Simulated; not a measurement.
**C₄H₂F₄: a short trajectory**

What does C₄H₂F₄ do in its first 15 fs with a Nosé-Hoover thermostat, with the temperature set to 1000 K?

Program: an electronic-structure code, Gaussian basis. Level of theory: PBE/def2-SVP with D4 dispersion. These are calculated values, not measurements.

### 1 Structure used throughout

The geometry comes from an earlier relaxation with PBE0-D4 in a triple-zeta def2 set; it is a stationary point, not always the lowest conformer.

SMILES `C=C(F)C(F)=C(F)F`, 10 atoms, charge 0, spin multiplicity 1.

Atoms are counted from 1 here; the program's logs count them from 0.

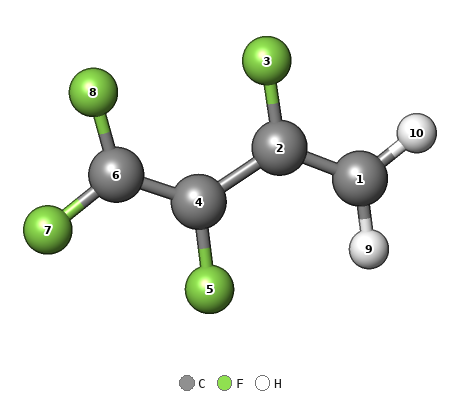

The structure; carbon grey, fluorine green, hydrogen white; atoms are numbered from 1 in the order of the file.

### 2 Dynamics

Input file in.yaml:

```yaml
crystal:
  periodic: [false, false, false]
  atoms:
    - {symbol: C, position_ang: [1.470068, 0.167439, -1.184976]}
    - {symbol: C, position_ang: [0.714451, -0.263378, -0.186314]}
    - {symbol: F, position_ang: [1.134780, -1.235429, 0.628151]}
    - {symbol: C, position_ang: [-0.605700, 0.239397, 0.138972]}
    - {symbol: F, position_ang: [-1.052324, 1.212678, -0.660835]}
    - {symbol: C, position_ang: [-1.409650, -0.152169, 1.127672]}
    - {symbol: F, position_ang: [-2.588081, 0.375601, 1.328401]}
    - {symbol: F, position_ang: [-1.139332, -1.082690, 1.998949]}
    - {symbol: H, position_ang: [1.113345, 0.953863, -1.832468]}
    - {symbol: H, position_ang: [2.445342, -0.266511, -1.354753]}
basis:
  gaussian: {orbitals: def2-SVP}
magnetization: {spin_polarized: true, initial_magnetization: 0}
hamiltonian: {xc: {name: PBE}, dispersion: d4}
md: {timestep: 0.5 fs, n_steps: 30, ensemble: nvt_nose_hoover, temperature: 1000, initial_velocities: maxwell_boltzmann, seed: 93}
```

Command:

```
dft run in.yaml --threads 4 --pin off --events-out ev --progress --plain --max-ram 11315MiB
```

The log of the run (excerpt; [...] marks lines left out):

```text
Functional definition: PBE
  name "PBE"
  cite "Perdew, Burke & Ernzerhof, Phys. Rev. Lett. 77, 3865 (1996) doi:10.1103/PhysRevLett.77.3865"
  parent pbe
[...]
1340 factors; their error is unknown
[...]
mean field -15019.31525789 eV, -551.9496552701 hartree, gradient 3.0e-5 eV, S^2 0.000000; 0 other end points of the search recorded, 0 dependent functions left out
[...]
reference -15019.31528056 eV, -551.9496561030 hartree; 31, 31 occupied and 91, 91 virtual orbitals, 1340 factors
md step     0: t =     0.00 fs  T =  1000.0 K  F+E_penalty+E_count = -15019.52239587 eV  E_kin = 1.034080 eV  conserved = -15018.48831588 eV  (35 SCF iters)
[...]
md step     7: t =     3.50 fs  T =   678.8 K  F+E_penalty+E_count = -15019.18799260 eV  E_kin = 0.701935 eV  conserved = -15018.48611397 eV  (36 SCF iters, 3 dispersion substeps)
[...]
md step    14: t =     7.00 fs  T =   569.5 K  F+E_penalty+E_count = -15019.07501805 eV  E_kin = 0.588904 eV  conserved = -15018.48663184 eV  (36 SCF iters, 3 dispersion substeps)
[...]
md step    21: t =    10.50 fs  T =   682.7 K  F+E_penalty+E_count = -15019.19187917 eV  E_kin = 0.705999 eV  conserved = -15018.48758274 eV  (38 SCF iters, 3 dispersion substeps)
[...]
md step    28: t =    14.00 fs  T =   490.3 K  F+E_penalty+E_count = -15018.98990617 eV  E_kin = 0.506960 eV  conserved = -15018.48629921 eV  (38 SCF iters, 3 dispersion substeps)
[...]
md step    29: t =    14.50 fs  T =   466.1 K  F+E_penalty+E_count = -15018.96455918 eV  E_kin = 0.481966 eV  conserved = -15018.48617821 eV  (38 SCF iters, 3 dispersion substeps)
[...]
md step    30: t =    15.00 fs  T =   451.5 K  F+E_penalty+E_count = -15018.94926594 eV  E_kin = 0.466901 eV  conserved = -15018.48618702 eV  (38 SCF iters, 3 dispersion substeps)
Total energy: -15018.94928874 eV, -551.9362061519 hartree
Atom 0 at     1.398675     0.084603    -1.230907 Å, force     0.985002     0.187423    -1.809060 eV/Å
Atom 1 at     0.715675    -0.270026    -0.123630 Å, force     0.304695    -0.269107    -0.734537 eV/Å
Atom 2 at     1.243215    -1.286826     0.632327 Å, force    -1.095206     0.794783    -0.211961 eV/Å
Atom 3 at    -0.635845     0.262818     0.158104 Å, force     2.785946     1.736708    -1.798824 eV/Å
Atom 4 at    -1.041676     1.314900    -0.614848 Å, force     0.362229    -0.986688     0.209844 eV/Å
Atom 5 at    -1.358573    -0.036074     1.204430 Å, force    -4.511240    -1.944661     1.954430 eV/Å
Atom 6 at    -2.711497     0.302322     1.225918 Å, force     2.244693    -0.208277     0.522188 eV/Å
Atom 7 at    -1.096027    -1.074927     2.000654 Å, force    -0.153353     0.849607    -0.091904 eV/Å
Atom 8 at     1.143840     0.917680    -1.963867 Å, force    -0.212778    -0.824095     1.094656 eV/Å
Atom 9 at     2.267013    -0.549605    -1.611622 Å, force    -0.709988     0.664307     0.865170 eV/Å
Dipole moment:     0.151279     0.035657    -0.182759 e Å
```

Run time: 73 s. Hardware: 4 threads of Arm Neoverse V2, shared host.

### 3 The trajectory

Every 2 steps, with energies from the start:

```csv
time (fs),T (K),potential (meV),conserved (meV),C6–F7 (Å)
0.0,1000,0.0,0.00,1.307
1.0,977,24.2,0.18,1.286
2.0,875,130.2,0.99,1.268
3.0,741,269.7,1.87,1.253
4.0,627,388.3,2.40,1.244
5.0,564,453.2,2.37,1.242
6.0,552,465.3,1.95,1.246
7.0,569,447.4,1.68,1.256
8.0,602,414.3,1.68,1.271
9.0,645,369.7,1.33,1.289
10.0,679,334.5,0.82,1.310
11.0,675,338.3,0.78,1.332
12.0,630,386.3,1.07,1.352
13.0,559,460.7,1.54,1.370
14.0,490,532.5,2.02,1.384
15.0,452,573.1,2.13,1.395
```

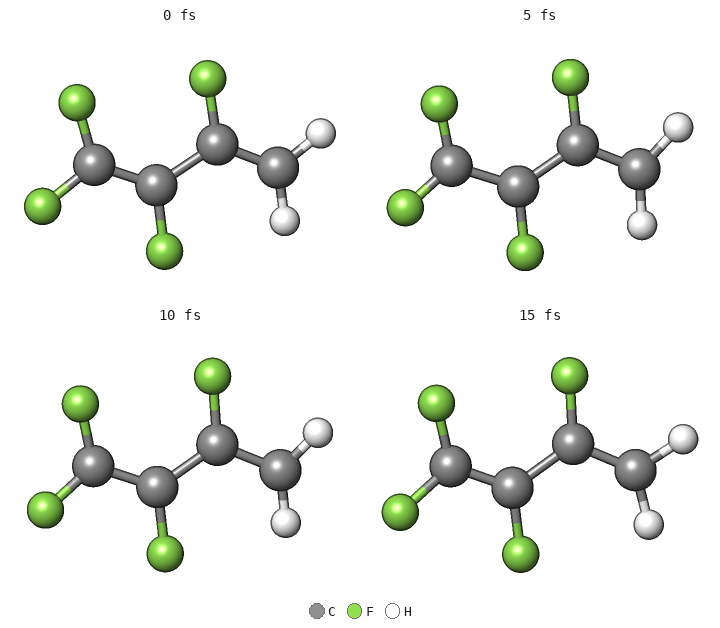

Four frames; sticks are those of the first frame.

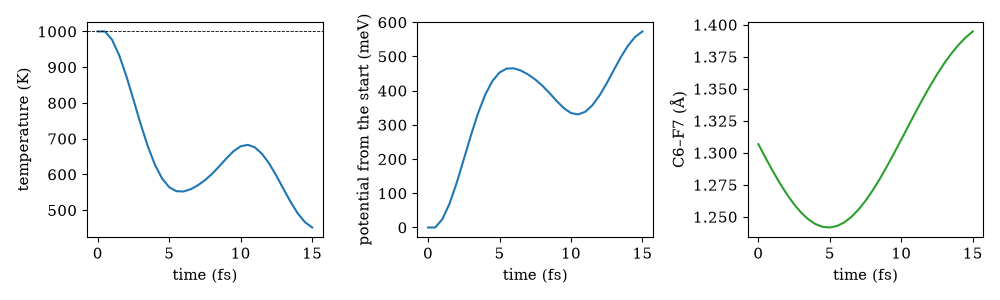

Temperature (the set value dashed), potential energy and the bond that swings most.

Positions (Å) and forces (eV/Å) at 15.0 fs:

```xyz
10

C     1.399    0.085   -1.231    0.985    0.187   -1.809
C     0.716   -0.270   -0.124    0.305   -0.269   -0.735
F     1.243   -1.287    0.632   -1.095    0.795   -0.212
C    -0.636    0.263    0.158    2.786    1.737   -1.799
F    -1.042    1.315   -0.615    0.362   -0.987    0.210
C    -1.359   -0.036    1.204   -4.511   -1.945    1.954
F    -2.711    0.302    1.226    2.245   -0.208    0.522
F    -1.096   -1.075    2.001   -0.153    0.850   -0.092
H     1.144    0.918   -1.964   -0.213   -0.824    1.095
H     2.267   -0.550   -1.612   -0.710    0.664    0.865
```

### 4 Outcome

| quantity | value |
| --- | --- |
| length | 30 steps of 0.5 fs |
| temperature, first and last frame | 1000, 452 K |
| temperature, second half | mean 595 K, from 452 to 683 K |
| swing of the potential | 573 meV |
| largest change of the conserved energy | 2.46 meV |
| range of C6–F7 | 1.242 to 1.395 Å |

From 1000 K at the start the temperature swings between 452 and 1000 K: with 10 atoms it has no steady value yet; energy flows between kinetic and potential parts, and any thermostat adds or takes heat. The conserved energy moves by 2.46 meV, 0.4 % of the potential's swing, so the step is short enough for this stretch. C6–F7 swings most, by 0.15 Å; no bond breaks. A run of 15 fs gives no averages.
